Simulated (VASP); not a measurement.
# Zone-centre vibrations of KZnF₃

KZnF₃ (space group Pm3̄m, No. 221), with a = 3.982 Å. Zone-centre modes computed with LDA in VASP (8 × 8 × 8 k-points), at the computed lattice constants. Each line is drawn with a width of 10 cm⁻¹, chosen for the plot; the lines are those of transverse modes, and the longitudinal ones of polar modes lie higher.

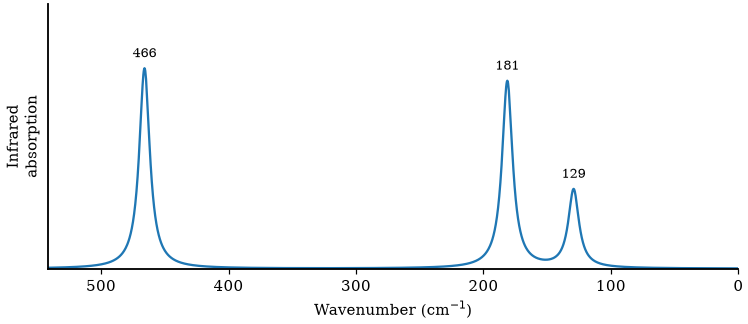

The primitive cell has five atoms, so there are 12 optical modes at the zone centre; they fall on four frequencies. The strongest infrared line is the one at 465.9 cm⁻¹.

| frequency (cm⁻¹) | modes | infrared (strongest = 100) |
| --- | --- | --- |
| 129.3 | 3 | 39 |
| 145.5 | 3 | 0 |
| 181.3 | 3 | 93 |
| 465.9 | 3 | 100 |

Measured cost: 5.7 min on 8 MPI ranks of Intel Xeon Platinum 8488C (Sapphire Rapids), shared host (VASP, DFPT phonons and dielectric response, LDA, KZnF3, 5 atoms, k-mesh 8×8×8, cutoff 560 eV).
